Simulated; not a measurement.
# LuP (Fm-3m): cost and accuracy of phonon frequencies, part 2 of 2

Aim: how much do the phonons of LuP (Fm-3m) hang on the functional and the potentials, and what does each cost?

DFT PBEsol, scalar-relativistic, plane waves, PAW (the session's first sound run).

So far. Step 3 (Relaxing to small forces for the phonons): The forces vanish by symmetry and the pressure is 0.000 GPa, within the tolerances set. The cell now holds 20.20 Å³/atom.

**4. Phonons at this level, level PBEsol, PAW**

Phonons at the base level, against which the other rungs are read.

Contents of input.yaml:

```yaml
crystal:
  lattice:
    - [0.0, 2.7235720322, 2.7235720322]
    - [2.7235720322, 0.0, 2.7235720322]
    - [2.7235720322, 2.7235720322, 0.0]
  atoms:
    - { symbol: Lu, position: [0.0, 0.0, 0.0] }
    - { symbol: P, position: [0.5, 0.5, 0.5] }
kpoints:
  mp_grid: { grid: [12, 12, 12] }
hamiltonian:
  xc: pbesol
scf:
  occupations: { method: methfessel_paxton, width: 0.15 }
output:
  eigenvalues: true
phonons:
  method: dfpt
  qmesh: [2, 2, 2]
  temperatures: { t_max: 1000, t_step: 50 }
  qpath:
    path:
      - [[0.0, 0.0, 0.0], [0.5, 0.0, 0.5], [0.625, 0.25, 0.625]]
      - [[0.375, 0.375, 0.75], [0.0, 0.0, 0.0], [0.5, 0.5, 0.5], [0.5, 0.25, 0.75], [0.5, 0.0, 0.5]]
    npoints: 10
```

On the command line:

```
$ dft run input.yaml --threads 4 --pin off --max-ram 7168MiB --backend cpu --events-out ev --progress --plain --runs-dir out
```

Numbers of over 12 decimals in the logs are rounded to 6 here.

Output:

```text
[...]
Crystal: 2 atoms, lattice volume = 40.406 Å³
Basis set: ecut = 420 eV, 749 PW (Γ), exchange–correlation on 54×54×54 points (8 copies of the dense FFT grid, shifted against one another)
Bands: 19, of which v1, the nominal top of the filled ones, is band 15 counted from 1 (14 counted from 0)
Symmetry: 48 space group operations
k-points: 72 of 1728
[...]
SCF iter   1: F=—  HF=-15354.747653 eV  |F-HF|=—  |Δ(HF+E_count)|=         —  Δρ=3.56e-3  dr2=8.60e-3  ethr=1.77e-3  ⟨swp⟩=5.5  Hψ=7817  notcnv=0
[...]
SCF iter   9: F=-15354.743742 eV  HF=-15354.743742 eV  |F-HF|=1.82e-12  |Δ(HF+E_count)|=  7.28e-11  S|Δr|=    0.00e0  Δρ=9.42e-8  dr2=1.52e-12  ethr=1.00e-12  ⟨swp⟩=9.6  Hψ=10299  notcnv=0
SCF 1 converged in 9 iterations: F = -15354.743742 eV  dr2 = 1.52e-12
[...]
SCF iter   1: F=—  HF=-15354.743742 eV  |F-HF|=—  |Δ(HF+E_count)|=         —  Δρ=6.83e-7  dr2=5.39e-11  ethr=1.48e-8  ⟨swp⟩=5.7  Hψ=14488  notcnv=0
eigensolver tolerance schedule: the retry pair's looser diagonalisation over-reported the residual by 82253.56 of it (diagonalisation noise at 0.64 of the residual, at the tolerance the schedule requests for it); recorded, not acted on — ethr = c·dr2/N_el stays at c = 1.0e-1
[...]
SCF iter   2: F=—  HF=-15354.743742 eV  |F-HF|=—  |Δ(HF+E_count)|=   5.16e-7  S|Δr|=    0.00e0  Δρ=4.66e-7  dr2=5.91e-11  ethr=1.00e-12  ⟨swp⟩=4.7  Hψ=4850  notcnv=0
[...]
SCF iter   4: F=-15354.743742 eV  HF=-15354.743742 eV  |F-HF|=1.82e-12  |Δ(HF+E_count)|=  5.46e-12  S|Δr|=    0.00e0  Δρ=1.96e-7  dr2=5.56e-12  ethr=1.00e-12  ⟨swp⟩=5.7  Hψ=5118  notcnv=0
SCF 2 converged in 4 iterations: F = -15354.743742 eV  dr2 = 5.56e-12
phonons: the bands overlap, so this run is a metal and interpolates without the dipole-dipole term. If the crystal is really an insulator or semiconductor, its LO-TO splitting is missing
NSCF: frozen V_eff on 72 k-points
WARN: eigensolver did not converge in 6 slots of this pass, the one above among them; of largest residual over every band (k=70): 1 band(s) unlocked (lowest unlocked band 18, counted from 0; max residual 3.92e-4 eV among the unlocked bands, 3.92e-4 eV over every band); of lowest unlocked band (k=4): band 18
[...]
DFPT response loops at q = (0, 0, 0) (fractional): preconditioner auto → Kerker (q_TF=auto, 2.596 Å⁻¹) (partly filled bands, converged f_vac=0.000); β = 1.00, the filter's whole step (`scf.mixing.beta` (0.50) is not read by the response loops under this deck's `scf.mixing.preconditioner`; to damp them name `kerker` or `kerker_dos`, under which they read `scf.mixing.beta`, and type it under 1.00, their step now; both keys bind the ground state too); Broyden in place of MSR1
[...]
SCF converged after 9 iterations
[...]
Free energy (F): -15354.743742 eV
[...]
Internal energy: -15354.744041 eV  (E = F + TS)
E sigma→0 (E₀):  -15354.743817 eV
Entropy (-TS):   0.000299 eV (0.150 meV/atom)
Fermi energy:    13.033650 eV
[...]
--- Band table (eV; the first three rows and the last of 72) ---
  k-point 0: bands = [... 11 lower, 8.7797, 13.7339, 13.7339, 13.7339, 14.5776, 14.5776, 14.5776, 15.4822]
  k-point 1: bands = [... 11 lower, 8.7799, 12.9067, 13.2101, 13.2101, 14.7852, 14.7852, 14.9443, 16.0729]
  k-point 2: bands = [... 11 lower, 8.7802, 11.6244, 12.4337, 12.4337, 15.1907, 15.1907, 15.2213, 17.2535]
  k-point 71: bands = [... 11 lower, 8.7759, 10.3021, 10.3021, 10.3652, 16.3112, 16.3112, 16.7602, 18.9754]
--- Phonons (Γ-DFPT): 2 representative perturbations + reference (Σ response iterations 6) ---
  ASR residual: 5.705e-5 → 0.000e0 eV/Å²; symmetrization residual: 4.608e-6 eV/Å²
  ASR residual per site (eV/Å²): 5.71e-5 2.00e-5
  Γ frequencies (cm⁻¹): 0.00 0.00 0.00 257.51 257.51 257.51
--- Phonons (arbitrary-q DFPT): 3 irreducible q on the 2×2×2 mesh ---
  q = [0.0000, 0.0000, 0.0000] (star 1, of the zone-centre solve; hermiticity 1.44e-6, symmetrization 7.35e-12): -0.00 -0.00 0.00 257.51 257.51 257.51
  q = [0.0000, 0.0000, -0.5000] (star 4, 2 solved perturbations on 476 of 1728 k-point pairs; hermiticity 1.79e-13, symmetrization 1.40e-12): 104.96 104.96 158.98 273.94 273.94 324.65
  q = [0.0000, -0.5000, -0.5000] (star 3, 4 solved perturbations in 886 linear systems a pass and spin channel, the states on 280 of 1728 k-point pairs; hermiticity 2.96e-7, symmetrization 9.77e-13): 86.43 86.43 106.71 262.20 262.20 304.63
  sum rule: each row above includes the acoustic sum rule's correction from the zone centre's row sums; it moved no ω² by more than (0.42 cm⁻¹)²
  mesh force constants: q→R imaginary residual 3.07e-17; ASR residual 5.705e-5 → 0.000e0 eV/Å²; symmetrization residual 1.243e-14 eV/Å²
  interpolated dispersion: 62 rows × 6 modes
  density of states and harmonic sums: on the 20×20×20 q-mesh, interpolated from the force constants of a 2×2×2 supercell (no non-analytic term)
  largest difference from the sums on the solved wave vectors: F 7.32e-2 eV, S 1.05e-4 and C_V 3.23e-5 eV/K
  zero-point energy: 0.071781 eV/cell   skipped modes (ω ≤ 0): 3   left out of the sums: 6.25e-5 of the cell's modes: C_V's classical limit lies that fraction below 3 k_B per atom; for a crystal, a wire or a layer, F and S can be off by more, and a phonons.interpolated_qmesh denser along its periods is the remedy for the sampling
```

Wall time 45 s (4 threads of Arm Neoverse V2, shared host); peak memory 1.2 GiB; 2.9 min of CPU time.

Numbers from this step:

| Property | Result |
| --- | --- |
| sum-rule residual before enforcement | 5.71e-5 eV/Å² |
| lowest frequency on the path | 0 cm⁻¹ |
| point group | m-3m |
| highest frequency on the path or at a solved wavevector | 324.7 cm⁻¹ |
| mean frequency | 193 cm⁻¹ |
| Debye temperature (second moment) | 396 K |
| logarithmic mean frequency | 169.5 cm⁻¹ |
| highest optical mode at the zone centre (no LO-TO term) | 257.5 cm⁻¹ |
| lowest optical zone-centre mode | 257.5 cm⁻¹ |
| lowest mode on the q mesh (acoustic modes at Γ apart) | 86.43 cm⁻¹ |
| zero-point energy per atom | 35.89 meV |
| heat capacity at 300 K | 22.94 J/(mol atoms K) |
| vibrational entropy at 300 K | 31.16 J/(mol atoms K) |
| edges of the widest gap between branches, on path and mesh | 159, 257.5 cm⁻¹ |

Patterns of degenerate modes are one choice out of their space. Modes at Γ, with each element's share of the kinetic energy:

| mode | frequency (cm⁻¹) | symmetry | Lu % | P % |
| --- | --- | --- | --- | --- |
| 1 | 0.0 | acoustic | 85 | 15 |
| 2 | 0.0 | acoustic | 85 | 15 |
| 3 | 0.0 | acoustic | 85 | 15 |
| 4 | 257.5 | T1u | 15 | 85 |
| 5 | 257.5 | T1u | 15 | 85 |
| 6 | 257.5 | T1u | 15 | 85 |

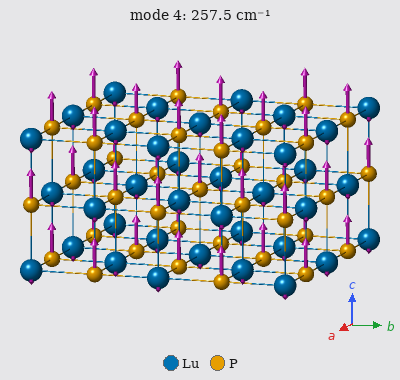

Displacement patterns of mode 4 at Γ; arrows are exaggerated. 2×2×1 conventional cells are drawn. Some periodic images of atoms are drawn too.

Interpolated from a 2×2×2 q mesh, rough between the solved points. The phonon branches at the labelled points (cm⁻¹):

| point | branch 1 | branch 2 | branch 3 | branch 4 | branch 5 | branch 6 |
| --- | --- | --- | --- | --- | --- | --- |
| Γ | 0 | 0 | 0 | 258 | 258 | 258 |
| X | 86 | 86 | 107 | 262 | 262 | 305 |
| U | 94 | 108 | 118 | 264 | 283 | 302 |
| jump to K | 94 | 108 | 118 | 264 | 283 | 302 |
| Γ | 0 | 0 | 0 | 258 | 258 | 258 |
| L | 105 | 105 | 159 | 274 | 274 | 325 |
| W | 104 | 104 | 114 | 265 | 293 | 293 |
| X | 86 | 86 | 107 | 262 | 262 | 305 |

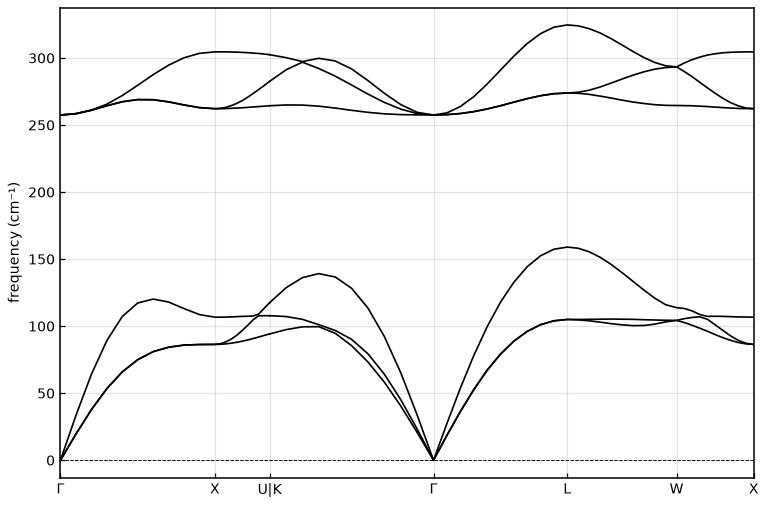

Phonon branches along the path.

Acoustic zeros apart, the lowest mode solved is real, 86.4 cm⁻¹.

**5. Relaxation at the next level**

LDA is the simplest rung. It overbinds, so a smaller cell is to be expected. The cell is relaxed at this level first, starting from the base cell; the level goes from PBEsol, PAW to LDA, PAW.

This step: DFT LDA, scalar-relativistic, plane waves, PAW.

input.yaml, the sections that differ from step 4:

```yaml
hamiltonian:
  xc: lda
output:
  forces: true
  stress: true
  eigenvalues: true
  write_density: true
  write_potential: true
  elf: true
  volumetric_format: npy
relax:
  adjacent_minimum: "off"
  f_tol: 0.001
  max_steps: 60
  cell: { stress_tol: 0.01 }
# crystal, kpoints, scf: as in step 4
# phonons: removed
```

Output:

```text
[...]
Crystal: 2 atoms, lattice volume = 40.406 Å³
Basis set: ecut = 420 eV, 749 PW (Γ)
Bands: 19, of which v1, the nominal top of the filled ones, is band 15 counted from 1 (14 counted from 0)
Symmetry: 48 space group operations
[...]
k-points: 72 of 1728
[...]
k-point 71: bands = [... 11 lower, 9.1000, 10.6304, 10.6304, 10.6559, 16.6449, 16.6449, 17.1360, 19.3282]
--- Relaxed structure (5 steps of the walk, 5 accepted, 2 SCFs on fresh bases) ---
[...]
cell:  # Å, volume = 39.1688 Å³
    - [0, 2.695483, 2.695483]
    - [2.695483, 0, 2.695483]
    - [2.695483, 2.695483, 0]
  atoms:
    - { symbol: Lu, position: [0, 0, 0] }
    - { symbol: P, position: [0.500000, 0.500000, 0.500000] }
[key lines of the parts left out:]
SCF converged after 5 iterations
Free energy (F): -15222.227877 eV
Fermi energy:    13.325929 eV
P = ⅓ Tr σ = 0.0000 GPa (0.000 kbar)
```

The job ended after 7.3 s (4 threads; peak memory 0.38 GiB; 26 s of CPU time).

Step by step:

| step | energy less that of the first step (eV) | largest force component (eV/Å) | pressure (GPa) | volume (Å³) |
| --- | --- | --- | --- | --- |
| 1 | 0.0000 | 0.0000 | -2.97 | 40.41 |
| 2 | -0.0045 | 0.0000 | 2.65 | 38.20 |
| 3 | -0.0121 | 0.0000 | -0.10 | 39.21 |
| 4 | -0.0121 | 0.0000 | 0.00 | 39.17 |
| 5* | -0.0117 | 0.0000 | -0.01 | 39.17 |
| 6 | -0.0117 | 0.0000 | 0.00 | 39.17 |
| 7* | -0.0117 | 0.0000 | 0.00 | 39.17 |

Relaxation steps marked * repeat the geometry before them on a plane-wave basis chosen anew for their cell, so energy and pressure can jump there.

Forces are held to the 48 operations that the run works with; a distortion that breaks them can't arise in this run.

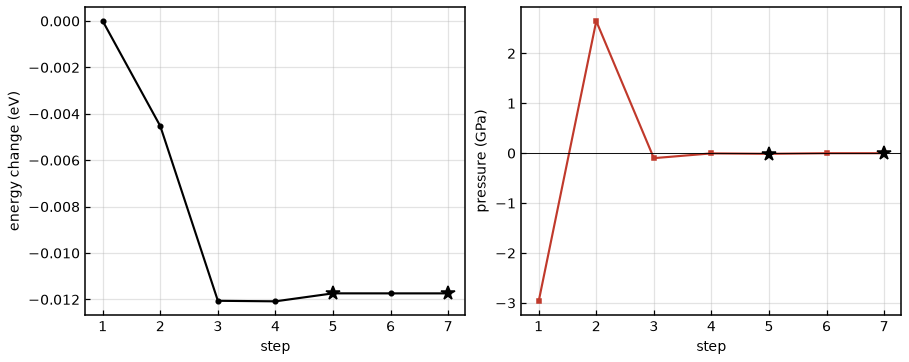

Energy and pressure along the relaxation. Stars mark steps on a basis chosen anew.

| conventional cell, symmetrised | before | after | change |
| --- | --- | --- | --- |
| a (Å) | 5.447 | 5.391 | -1.0 % |
| b (Å) | 5.447 | 5.391 | -1.0 % |
| c (Å) | 5.447 | 5.391 | -1.0 % |
| volume (Å³/atom) | 20.20 | 19.58 | -3.1 % |

The relaxed structure:

```xyz
2
Lattice="0.0000 2.6955 2.6955 2.6955 0.0000 2.6955 2.6955 2.6955 0.0000" Properties=species:S:1:pos:R:3 pbc="T T T"
Lu    0.0000    0.0000    0.0000
P     2.6955    2.6955    2.6955
```

Numbers from this step:

| Quantity | Value |
| --- | --- |
| pressure | 3.25e-5 GPa |
| volume per atom | 19.58 Å³ |

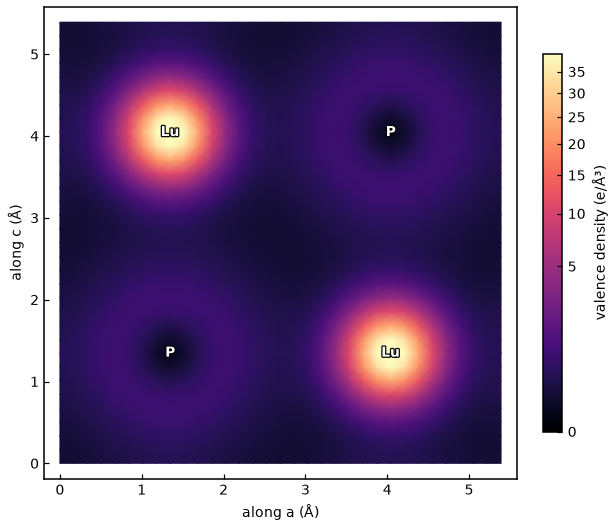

Valence density in the ac plane of the conventional cell at fractional y = 0.000, with atoms of Lu and P within 0.2 Å of it. It is the smooth field of the valence electrons, not physical close to the nuclei. The map starts off the cell's origin, so that atoms lie inside it. The colour scale is stretched toward low values.

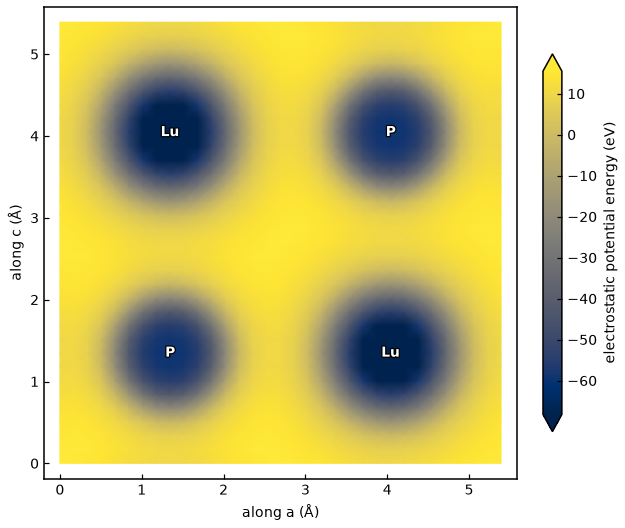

Electrostatic potential energy in the ac plane of the conventional cell at fractional y = 0.000, with atoms of Lu and P within 0.2 Å of it. With pseudopotentials it is smooth inside the atoms' cores, unlike the true potential. The map starts off the cell's origin, so that atoms lie inside it.

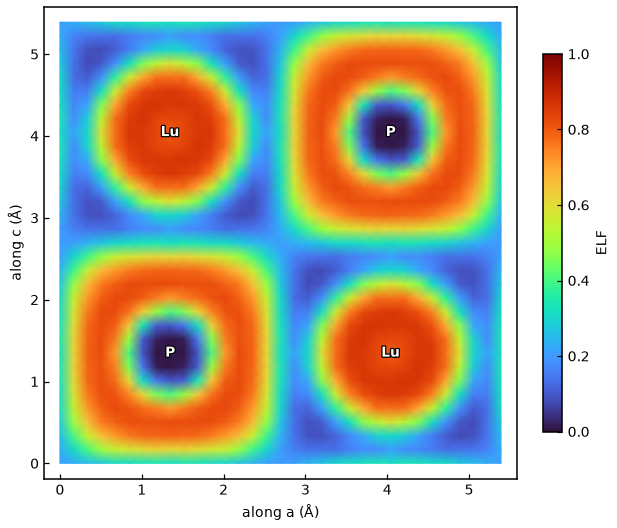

ELF in the ac plane of the conventional cell at fractional y = 0.000, with atoms of Lu and P within 0.2 Å of it. It is the smooth field of the valence electrons, not physical close to the nuclei. The map starts off the cell's origin, so that atoms lie inside it.

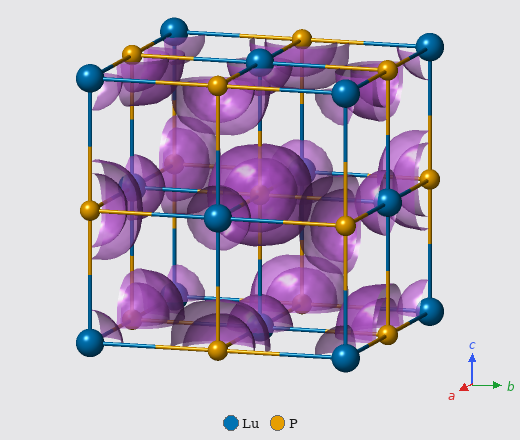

Surface of ELF = 0.79.

The volume is 19.58 Å³/atom, -3.1 % against the base level.

**6. Phonons at this level, level LDA, PAW**

Phonons at this level's own cell.

Contents of input.yaml:

```yaml
crystal:
  lattice:
    - [0.0, 2.6954832316, 2.6954832316]
    - [2.6954832316, 0.0, 2.6954832316]
    - [2.6954832316, 2.6954832316, 0.0]
  atoms:
    - { symbol: Lu, position: [0.0, 0.0, 0.0] }
    - { symbol: P, position: [0.5, 0.5, 0.5] }
kpoints:
  mp_grid: { grid: [12, 12, 12] }
hamiltonian:
  xc: lda
scf:
  occupations: { method: methfessel_paxton, width: 0.15 }
output:
  eigenvalues: true
phonons:
  method: dfpt
  qmesh: [2, 2, 2]
  temperatures: { t_max: 1000, t_step: 50 }
  qpath:
    path:
      - [[0.0, 0.0, 0.0], [0.5, 0.0, 0.5], [0.625, 0.25, 0.625]]
      - [[0.375, 0.375, 0.75], [0.0, 0.0, 0.0], [0.5, 0.5, 0.5], [0.5, 0.25, 0.75], [0.5, 0.0, 0.5]]
    npoints: 10
```

Output:

```text
[...]
Crystal: 2 atoms, lattice volume = 39.169 Å³
Basis set: ecut = 420 eV, 749 PW (Γ), exchange–correlation on 54×54×54 points (8 copies of the dense FFT grid, shifted against one another)
Bands: 19, of which v1, the nominal top of the filled ones, is band 15 counted from 1 (14 counted from 0)
Symmetry: 48 space group operations
k-points: 72 of 1728
[...]
k-point 71: bands = [... 11 lower, 9.1000, 10.6304, 10.6304, 10.6559, 16.6449, 16.6449, 17.1360, 19.3282]
[...]
ASR residual: 1.033e-4 → 0.000e0 eV/Å²; symmetrization residual: 2.428e-6 eV/Å²
  ASR residual per site (eV/Å²): 1.03e-4 5.56e-5
  Γ frequencies (cm⁻¹): 0.00 0.00 0.00 266.21 266.21 266.21
--- Phonons (arbitrary-q DFPT): 3 irreducible q on the 2×2×2 mesh ---
[...]
interpolated dispersion: 62 rows × 6 modes
[...]
[key lines of the parts left out:]
SCF converged after 10 iterations
Free energy (F): -15222.227878 eV
Fermi energy:    13.325929 eV
```

Run time: 44 s. Hardware: 4 threads; peak memory 1.1 GiB.

Numbers from this step:

| Property | Result |
| --- | --- |
| sum-rule residual before enforcement | 1.03e-4 eV/Å² |
| highest frequency on the path or at a solved wavevector | 332.1 cm⁻¹ |
| mean frequency | 198.6 cm⁻¹ |
| Debye temperature (second moment) | 407 K |
| logarithmic mean frequency | 174.4 cm⁻¹ |
| highest optical mode at the zone centre (no LO-TO term) | 266.2 cm⁻¹ |
| lowest optical zone-centre mode | 266.2 cm⁻¹ |
| lowest mode on the q mesh (acoustic modes at Γ apart) | 88.89 cm⁻¹ |
| zero-point energy per atom | 36.93 meV |
| heat capacity at 300 K | 22.83 J/(mol atoms K) |
| vibrational entropy at 300 K | 30.50 J/(mol atoms K) |
| edges of the widest gap between branches, on path and mesh | 162.1, 266.2 cm⁻¹ |

The highest optical mode at the zone centre (no LO-TO term) is 266.2 cm⁻¹, +8.7 cm⁻¹ against the base run, at a volume -3.1 % from the base. Acoustic zeros apart, the lowest mode solved is real, 88.9 cm⁻¹.

**7. Results**

| Item | Value |
| --- | --- |
| highest optical mode at the zone centre (no LO-TO term), PBEsol, PAW | 258 cm⁻¹ |
| highest optical mode at the zone centre (no LO-TO term), LDA, PAW | 266 cm⁻¹ |

Across the rungs the highest optical mode at the zone centre (no LO-TO term) spans 258 cm⁻¹ (PBEsol, PAW) to 266 cm⁻¹ (LDA, PAW), a spread of 3.4 % of the base value, while the cell spans 19.58 (LDA, PAW) to 20.20 Å³/atom (PBEsol, PAW). The phonon runs cost from 2.8 min (LDA, PAW) to 2.9 min (PBEsol, PAW) of CPU time. With no gap, or one that is small against the smearing, the frequencies hang on the k mesh and the smearing, most of all near Kohn anomalies. Spin-orbit coupling is left out, which can matter for the heavy elements here. A phonon run warned that its eigensolver left some bands unconverged in a pass. These are harmonic frequencies at zero temperature: anharmonic shifts, linewidths and thermal expansion are left out.

[Logs are printed without paths, hosts, clocks, repeated set-up lines and the standing remarks that a program may print on its own settings, such as how far it seeks lower states.]

[Hosts, paths, dates, database ids (printed as entryN), source tags and the programs' standing remarks are cut or masked in the printed files.]
